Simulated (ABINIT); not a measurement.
**A GW run on SnS2 (Berndtite-2T) in ABINIT, with inputs changed**

A base run on SnS2 (Berndtite-2T), then changed inputs.

Calculated with ABINIT 10.8.3; PBE and many-body steps on it, plane waves.

The database entry behind the starting cell differs from later determinations by our own check (c about 0.5 % short), so it need not match the best structure at ambient conditions.

### 1. The starting structure

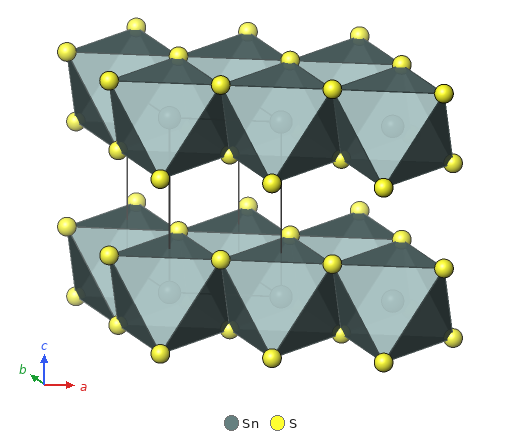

The cell as given, slightly off an axis (tin teal, sulfur yellow). 2×1×1 cells are drawn. Some periodic images of atoms are drawn too.

The cell and positions come from the Crystallography Open Database and are kept as given unless a step says otherwise.

### 2. Screening, 3×3×4 mesh, 217 bands, screening to 190.5 eV

This step: ABINIT 10.8.3; RPA screening on PBE, plane waves, norm-conserving pseudopotentials.

The RPA dielectric matrix is built and inverted for each q.

run.abi reads:

```
acell 3*1.0 Angstrom
rprim 
  3.639000000016 -0.000000000004 0.000000000000
  -1.819500000005 3.151466444388 0.000000000000
  0.000000000000 0.000000000000 5.868000000000
ntypat 2
znucl 50 16
natom 3
typat 1 2 2
xred 
  0.000000000000 0.000000000000 0.000000000000
  0.333333333333 0.666666666667 0.250000000000
  0.666666666667 0.333333333333 0.750000000000
pp_dirpath "pseudos"
pseudos "Sn.upf, S.upf"
ecut 38
ngkpt 3 3 4
nshiftk 1
shiftk 0 0 0
kptopt 1
chksymbreak 0
istwfk *1
occopt 1
irdwfk 1
optdriver 3
nband 217
ecuteps 7
inclvkb 2
awtr 1
symchi 1
indata_prefix "in"
outdata_prefix "out"
tmpdata_prefix "tmp"
```

Launch:

```console
OMP_NUM_THREADS=1 mpirun -n 4 abinit run.abi > log
```

The program printed:

```text
.Version 10.8.3 of ABINIT. v10.8.2 released Aug 2026.

 Symmetries : space group P-3 m 1 (#164); Bravais hP (primitive hexag.)
[... echo of the input left out ...]
== DATASET  1 ==================================================================
-   mpi_nproc: 4, omp_nthreads: 1 (-1 if OMP is not activated)

--- !DatasetInfo
iteration_state: {dtset: 1, }
dimensions: {natom: 3, nkpt: 10, mband: 217, nsppol: 1, nspinor: 1, nspden: 1, mpw: 5155, }
cutoff_energies: {ecut:  38.0, pawecutdg:  -1.0, }
electrons: {nelect:   3.40000000E+01, charge:   0.00000000E+00, occopt:   1.00000000E+00, tsmear:   1.00000000E-02, }

 SCREENING: Calculation of the susceptibility and dielectric matrices

 Based on a program developped by R.W. Godby, V. Olevano, G. Onida, and L. Reining.
 Incorporated in ABINIT by V. Olevano, G.-M. Rignanese, and M. Torrent.
.Using double precision arithmetic ; gwpc =  8

[... cell and pseudopotentials left out ...]
--------------------------------------------------------------------------------

 ==== K-mesh for the wavefunctions ====
 Number of points in the irreducible wedge :    10
[... list of points left out ...]
 Together with 12 symmetry operations and time-reversal symmetry
 yields    36 points in the full Brillouin Zone.

 ==== Q-mesh for the screening function ====
 Number of points in the irreducible wedge :    10
[... list of points left out ...]
 Together with 12 symmetry operations and time-reversal symmetry
 yields    36 points in the full Brillouin Zone.

 setmesh: FFT mesh size selected  =    24x   24x   45
          total number of points  =        25920

 vcoul_init : cutoff-mode = AUXILIARY_FUNCTION
 q-points for optical limit:   1
     1)      0.000010    0.000020    0.000030

- screening: taking advantage of time-reversal symmetry
- Maximum band index for partially occupied states nbvw = 17
- Remaining bands to be divided among processors   nbcw = 200
- Number of bands treated by each node ~50

 Number of electrons calculated from density =   34.0000; Expected =   34.0000
 average of density, n =  0.074868
 r_s =    1.4719
 omega_plasma =   26.3939 [eV]

 calculating chi0 at frequencies [eV] :
  1    0.000000E+00    0.000000E+00
  2    0.000000E+00    2.639395E+01

--------------------------------------------------------------------------------
  q-point number  1        q = ( 0.000000, 0.000000, 0.000000) [r.l.u.]
--------------------------------------------------------------------------------
[... chi0 elements left out ...]
 For q-point:  0.000010 0.000020 0.000030
  dielectric constant =  10.8522
  dielectric constant without local fields =  12.6282

  Average fulfillment of the sum rule on Im[epsilon] for q-point    1 :     77.72  [%]
[... wings left out ...]
  q-point number  2        q = ( 0.333333, 0.000000, 0.000000) [r.l.u.]
--------------------------------------------------------------------------------
[... chi0 elements left out ...]
  Average fulfillment of the sum rule on Im[epsilon] for q-point    2 :     81.14  [%]

 [... 8 further q-points ...]
```

Elapsed: 3 min, on 4 MPI ranks of Arm Neoverse V1, shared host; peak memory 1.6 GiB; 12 min of CPU time.

This step gave:

```yaml
eps_infinity_with_local_fields_on_this_mesh_along_the_program_s_q_direction: 10.85
the_same_without_local_fields: 12.63
plasma_frequency: 26.39 eV
plane_waves_in_the_screening_matrix: 391
```

Local fields lower ε∞ by 14 %. On a Γ-centred mesh this coarse the value itself is usually too large, while a short band sum pulls it down.

### 3. Base

The self-energy is evaluated for the states that the input lists, and the levels follow from it, in one-shot runs by the linearised quasiparticle equation.

This step: G0W0 on PBE, plane waves, norm-conserving pseudopotentials.

Edit run.abi of step 2 so:

```diff
@@ -24,8 +24,17 @@
 irdwfk 1
-optdriver 3
+optdriver 4
 nband 217
+gwcalctyp 0
+ecutsigx 38
+symsigma 1
+nkptgw 2
+kptgw 
+  0.0000000000 0.0000000000 0.0000000000
+  -0.3333333333 0.0000000000 0.2500000000
+bdgw 
+  15 19
+  16 19
 ecuteps 7
-inclvkb 2
-awtr 1
-symchi 1
+irdscr 1
+ppmodel 1
 indata_prefix "in"
```

The program printed:

```text
.Version 10.8.3 of ABINIT. v10.8.2 released Aug 2026.

 Symmetries : space group P-3 m 1 (#164); Bravais hP (primitive hexag.)
[... echo of the input left out ...]
== DATASET  1 ==================================================================
-   mpi_nproc: 4, omp_nthreads: 1 (-1 if OMP is not activated)

--- !DatasetInfo
iteration_state: {dtset: 1, }
dimensions: {natom: 3, nkpt: 10, mband: 217, nsppol: 1, nspinor: 1, nspden: 1, mpw: 5155, }
cutoff_energies: {ecut:  38.0, pawecutdg:  -1.0, }
electrons: {nelect:   3.40000000E+01, charge:   0.00000000E+00, occopt:   1.00000000E+00, tsmear:   1.00000000E-02, }

 SIGMA: Calculation of the GW corrections

 Based on a program developped by R.W. Godby, V. Olevano, G. Onida, and L. Reining.
 Incorporated in ABINIT by V. Olevano, G.-M. Rignanese, and M. Torrent.
.Using double precision arithmetic ; gwpc =  8

[... cell and pseudopotentials left out ...]
--------------------------------------------------------------------------------

 ==== K-mesh for the wavefunctions ====
 Number of points in the irreducible wedge :    10
[... list of points left out ...]
 Together with 12 symmetry operations and time-reversal symmetry
 yields    36 points in the full Brillouin Zone.

 ==== Q-mesh for screening function ====
 Number of points in the irreducible wedge :    10
[... list of points left out ...]
 Together with 12 symmetry operations and time-reversal symmetry
 yields    36 points in the full Brillouin Zone.

 vcoul_init : cutoff-mode = AUXILIARY_FUNCTION
 q-points for optical limit:   1
     1)      0.000010    0.000020    0.000030
 setmesh: FFT mesh size selected  =    36x   36x   64
          total number of points  =        82944

 Number of electrons calculated from density =   34.0000; Expected =   34.0000
 average of density, n =  0.074868
 r_s =    1.4719
 omega_plasma =   26.3939 [eV]

 === KS Band Gaps ===
  >>>> For spin  1
   Minimum direct gap =   1.9668 [eV], located at k-point      :   0.0000  0.0000  0.0000
   Fundamental gap    =   1.7326 [eV], Top of valence bands at :   0.0000  0.0000  0.0000
                                       Bottom of conduction at :  -0.3333  0.0000  0.2500
 SIGMA fundamental parameters:
 PLASMON POLE MODEL  1
 number of plane-waves for SigmaX                 5155
 number of plane-waves for SigmaC and W            391
 number of plane-waves for wavefunctions          5155
 number of bands                                   217
 number of independent spin polarizations            1
 number of spinorial components                      1
 number of k-points in IBZ                          10
 number of q-points in IBZ                          10
 number of symmetry operations                      12
 number of k-points in BZ                           36
 number of q-points in BZ                           36
 number of frequencies for dSigma/dE                 9
 frequency step for dSigma/dE [eV]                0.25
 number of omega for Sigma on real axis              0
 max omega for Sigma on real axis  [eV]           0.00
 zcut for avoiding poles [eV]                     0.10

 EPSILON^-1 parameters (SCR file):
 dimension of the eps^-1 matrix on file            391
 dimension of the eps^-1 matrix used               391
 number of plane-waves for wavefunctions          5155
 number of bands                                   217
 number of q-points in IBZ                          10
 number of frequencies                               2
 number of real frequencies                          1
 number of imag frequencies                          1

 matrix elements of self-energy operator (all in [eV])

 Perturbative Calculation

--- !SelfEnergy_ee
iteration_state: {dtset: 1, }
kpoint     : [   0.000,    0.000,    0.000, ]
spin       : 1
KS_gap     :    1.967
QP_gap     :    2.993
Delta_QP_KS:    1.026
data: !SigmaeeData |
     Band     E0 <VxcDFT>   SigX SigC(E0)      Z dSigC/dE  Sig(E)    E-E0       E
       15   4.476 -13.684 -16.146   1.728   0.775  -0.290 -14.253  -0.569   3.906
       16   4.476 -13.684 -16.146   1.728   0.775  -0.290 -14.253  -0.569   3.906
       17   4.862 -13.525 -15.648   1.382   0.780  -0.282 -14.103  -0.578   4.284
       18   6.828 -13.105  -9.127  -3.421   0.804  -0.244 -12.657   0.449   7.277
       19   8.516 -10.945  -6.271  -4.153   0.814  -0.228 -10.521   0.424   8.940

--- !SelfEnergy_ee
iteration_state: {dtset: 1, }
kpoint     : [  -0.333,    0.000,    0.250, ]
spin       : 1
KS_gap     :    2.150
QP_gap     :    3.181
Delta_QP_KS:    1.031
data: !SigmaeeData |
     Band     E0 <VxcDFT>   SigX SigC(E0)      Z dSigC/dE  Sig(E)    E-E0       E
       16   4.028 -13.011 -15.554   1.734   0.779  -0.283 -13.641  -0.630   3.397
       17   4.444 -13.515 -15.948   1.679   0.776  -0.288 -14.100  -0.586   3.858
       18   6.594 -12.705  -8.907  -3.244   0.803  -0.245 -12.260   0.445   7.039
       19   9.768 -11.195  -6.414  -4.249   0.807  -0.239 -10.766   0.429  10.197

== END DATASET(S) ==============================================================
================================================================================

 -outvars: echo values of variables after computation  --------
           etotal      0.0000000000E+00
            nband         217
             nkpt          10
          spgroup         164
 [... the other variables as echoed above ...]

 Calculation completed.
```

Run time: 63 s. Hardware: 4 MPI ranks; peak memory 1.7 GiB.

This step gave:

- G0W0 gap on the points computed: 2.755 eV
- starting gap on the mesh: 1.733 eV
- k of the valence top: 0, 0, 0
- k of the conduction bottom: -0.3333, 0, 0.25
- Z at the valence top: 0.78
- Z at the conduction bottom: 0.803
- least direct G0W0 gap on the computed points: 2.993 eV

The gap on the mesh goes from 1.73 eV to 2.75 eV, a correction of +1.02 eV.

### 4. Coulomb singularity

Edit run.abi of step 3 so:

```diff
@@ -39,2 +39,3 @@
 ppmodel 1
+gw_icutcoul 7
 indata_prefix "in"
```

The program printed:

```text
.Version 10.8.3 of ABINIT. v10.8.2 released Aug 2026.

 Symmetries : space group P-3 m 1 (#164); Bravais hP (primitive hexag.)
[... echo of the input left out ...]
== DATASET  1 ==================================================================
-   mpi_nproc: 4, omp_nthreads: 1 (-1 if OMP is not activated)

--- !DatasetInfo
iteration_state: {dtset: 1, }
dimensions: {natom: 3, nkpt: 10, mband: 217, nsppol: 1, nspinor: 1, nspden: 1, mpw: 5155, }
cutoff_energies: {ecut:  38.0, pawecutdg:  -1.0, }
electrons: {nelect:   3.40000000E+01, charge:   0.00000000E+00, occopt:   1.00000000E+00, tsmear:   1.00000000E-02, }

 SIGMA: Calculation of the GW corrections

 Based on a program developped by R.W. Godby, V. Olevano, G. Onida, and L. Reining.
 Incorporated in ABINIT by V. Olevano, G.-M. Rignanese, and M. Torrent.
.Using double precision arithmetic ; gwpc =  8

[... cell and pseudopotentials left out ...]
--------------------------------------------------------------------------------

 ==== K-mesh for the wavefunctions ====
 Number of points in the irreducible wedge :    10
[... list of points left out ...]
 Together with 12 symmetry operations and time-reversal symmetry
 yields    36 points in the full Brillouin Zone.

 ==== Q-mesh for screening function ====
 Number of points in the irreducible wedge :    10
[... list of points left out ...]
 Together with 12 symmetry operations and time-reversal symmetry
 yields    36 points in the full Brillouin Zone.

 vcoul_init : cutoff-mode = AUX_GB
 q-points for optical limit:   1
     1)      0.000010    0.000020    0.000030
 setmesh: FFT mesh size selected  =    36x   36x   64
          total number of points  =        82944

 Number of electrons calculated from density =   34.0000; Expected =   34.0000
[...]
number of omega for Sigma on real axis              0
 max omega for Sigma on real axis  [eV]           0.00
 zcut for avoiding poles [eV]                     0.10

 EPSILON^-1 parameters (SCR file):
 dimension of the eps^-1 matrix on file            391
 dimension of the eps^-1 matrix used               391
 number of plane-waves for wavefunctions          5155
 number of bands                                   217
 number of q-points in IBZ                          10
 number of frequencies                               2
 number of real frequencies                          1
 number of imag frequencies                          1

 matrix elements of self-energy operator (all in [eV])

 Perturbative Calculation

--- !SelfEnergy_ee
iteration_state: {dtset: 1, }
kpoint     : [   0.000,    0.000,    0.000, ]
spin       : 1
KS_gap     :    1.967
QP_gap     :    3.012
Delta_QP_KS:    1.045
data: !SigmaeeData |
     Band     E0 <VxcDFT>   SigX SigC(E0)      Z dSigC/dE  Sig(E)    E-E0       E
       15   4.476 -13.684 -16.595   1.931   0.769  -0.300 -14.437  -0.753   3.722
       16   4.476 -13.684 -16.595   1.931   0.769  -0.300 -14.437  -0.753   3.722
       17   4.862 -13.525 -16.097   1.586   0.774  -0.293 -14.288  -0.763   4.099
[...]
--- !SelfEnergy_ee
iteration_state: {dtset: 1, }
kpoint     : [  -0.333,    0.000,    0.250, ]
spin       : 1
KS_gap     :    2.150
QP_gap     :    3.199
Delta_QP_KS:    1.049
data: !SigmaeeData |
     Band     E0 <VxcDFT>   SigX SigC(E0)      Z dSigC/dE  Sig(E)    E-E0       E
[...]
18   6.594 -12.705  -8.907  -3.448   0.796  -0.256 -12.426   0.279   6.873
       19   9.768 -11.195  -6.414  -4.453   0.801  -0.249 -10.933   0.263  10.031

== END DATASET(S) ==============================================================
================================================================================

 -outvars: echo values of variables after computation  --------
           etotal      0.0000000000E+00
            nband         217
             nkpt          10
          spgroup         164
 [... the other variables as echoed above ...]

 Calculation completed.
```

Elapsed: 62 s, on 4 MPI ranks; peak memory 1.7 GiB; 4.1 min of CPU time.

Numbers from this step:

* G0W0 gap on the points computed: 2.774 eV
* starting gap on the mesh: 1.733 eV
* k of the valence top: 0, 0, 0
* k of the conduction bottom: -0.3333, 0, 0.25
* Z at the valence top: 0.774
* Z at the conduction bottom: 0.796
* least direct G0W0 gap on the computed points: 3.012 eV

Against G0W0 in ABINIT (3×3×4 mesh, 217 bands, screening to 190.5 eV, Godby-Needs plasmon pole), the gap moves by +0.019 eV.

### 5. Side by side

Times are wall times on 4 MPI ranks of Arm Neoverse V1, shared host, good to a factor of about two. A run's time includes the screening step that it read.

| run | mesh | bands | screening cutoff (eV) | DFT gap (eV) | gap on the mesh (eV) | direct (eV) | ε∞ used | time |
| --- | --- | --- | --- | --- | --- | --- | --- | --- |
| base | 3×3×4 | 217 | 190.5 | 1.733 | 2.755 | 2.993 | 10.85 | 4.1 min |
| Coulomb singularity | 3×3×4 | 217 | 190.5 | 1.733 | 2.774 | 3.012 | 10.85 | 4 min |

### 6. Outcome

```json
{
 "base": "2.755 eV",
 "Coulomb singularity": "2.774 eV",
 "known limits": "not at the basis limit; no spin-orbit coupling; coarse k mesh"
}
```

In words: Coulomb singularity: +0.019 eV against base (keys changed: gw_icutcoul). Bands and cutoff are finite, so the gap is not at the basis limit. The miss can reach some tenths of an eV and take either sign; the mesh is an error of its own. In the G0W0 runs levels were corrected at 2 k points alone, so a gap called «on the mesh» is the least over those, and an edge elsewhere would be missed. A denser mesh or path gives a starting gap of 1.46 eV: the GW mesh misses a band edge, so its gaps are not the fundamental one. The 3×3×4 mesh is coarse for this cell, which bears on the long-range parts of exchange and screening. The many-body steps are scalar-relativistic: spin-orbit coupling is not in them.

[Paths, hosts, dates, memory and timing lines, banners, echoed tables and standing remarks are left out of the program output.]

[Logs are printed without paths, hosts, clocks, repeated set-up lines and the standing remarks that a program may print on its own settings, such as how far it seeks lower states.]

[Runs of the session that timed out or met a known fault of the program may be left out.]

[Hosts, paths, dates, database ids (printed as entryN), source tags and the programs' standing remarks are cut or masked in the printed files.]

[G0W0 gaps are taken among the corrected bands and points alone; a level outside them can change the order at an edge.]

[Where the unnamed code stands beside ABINIT at settings called matched, ABINIT's density can come from a denser mesh and the files from another edition; pairs whose starting gaps differed by over 0.03 eV were left out, so agreement reads better than it is.]
